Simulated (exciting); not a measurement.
Consider SnS2 (Berndtite-2T), space group P-3m1.

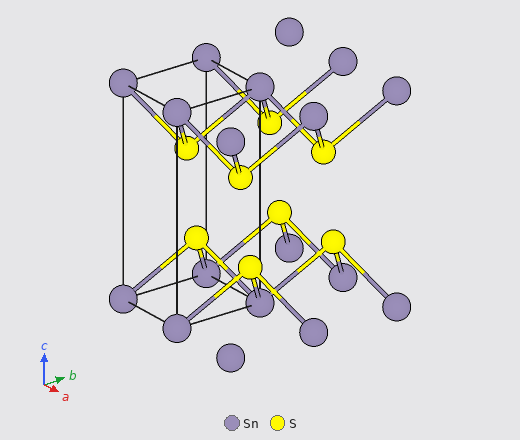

The structure (tin purple, sulfur yellow). Bonds to atoms that aren't drawn are left out. 2×2×1 cells are drawn. Some periodic images of atoms are drawn too.

```cif
data_structure
_symmetry_space_group_name_H-M 'P 1'
_symmetry_Int_Tables_number 1
_cell_length_a 3.6390
_cell_length_b 3.6390
_cell_length_c 5.8680
_cell_angle_alpha 90.000
_cell_angle_beta 90.000
_cell_angle_gamma 120.000
_cell_volume 67.30
loop_
_atom_site_label
_atom_site_type_symbol
_atom_site_fract_x
_atom_site_fract_y
_atom_site_fract_z
_atom_site_occupancy
Sn1 Sn 0.00000 0.00000 0.00000 1
S2 S 0.66667 0.33333 0.75000 1
S3 S 0.33333 0.66667 0.25000 1
```

Absorber: atom 2, with nearest neighbours 3 Sn at 2.56 Å (site symmetry 3m). Method: exciting, all-electron LAPW+lo, PBEsol, exchange and screened direct term (singlet BSE), 5×5×2 shifted k points, 25 conduction bands, |G+q| up to 3 bohr⁻¹, full RPA screening with nempty = 50, Lorentzian half width 0.45 eV.

The database entry behind the starting cell differs from later determinations by our own check (c about 0.5 % short), so it need not match the best structure at ambient conditions.

Question: Predict the S K near-edge structure at this level.

Bound core exciton? Undecided on this mesh: the first bright state (over 5 % of the brightest) lies at -0.49 eV from the Kohn–Sham onset. Maxima (height): -0.3 eV (1.00), 3.3 eV (0.79), 7.9 eV (0.45) and 16.9 eV (0.28).

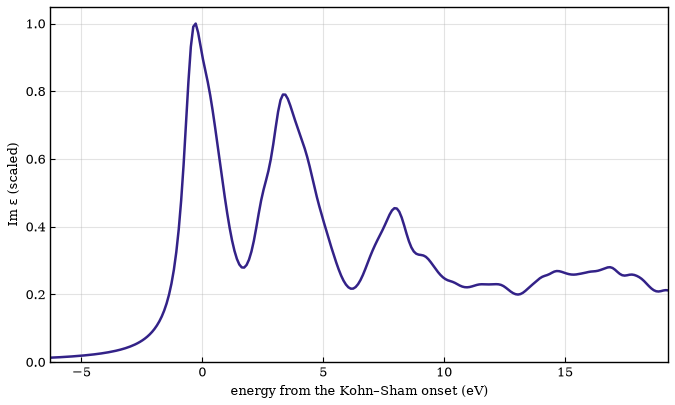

Energy from the Kohn–Sham onset, core level to the lowest empty state found on the meshes used; Im ε in relative units.

Binding energies aren't converged on 50 k points, and fine structure above the first lines is partly noise of the mesh. The kernel cutoff is low for a compact core orbital, so the effect of exchange is a lower bound. The zero comes from the shifted mesh, which comes near the band minimum without meeting it. The structure is a published determination, not relaxed.

Measured cost of this study's runs, whether or not they are used above (exciting, PBEsol, LAPW, SnS2, 3 atoms, k-mesh 5×5×2), all on 2 MPI ranks of Arm Neoverse V1, shared host:

| run | empty bands | runs | wall time |
| --- | --- | --- | --- |
| SCF | – | 2 | 24 to 28 s each |
| core-level BSE | 25 | 1 | 14 min |

Each time is that of one step. Some steps read the files of earlier runs, which need not all be listed here.

[Banner, clock and machine lines of the logs are left out without a mark of their own.]

[Logs are printed without paths, hosts, clocks, repeated set-up lines and the standing remarks that a program may print on its own settings, such as how far it seeks lower states.]

[Hosts, paths, dates, database ids (printed as entryN), source tags and the programs' standing remarks are cut or masked in the printed files.]
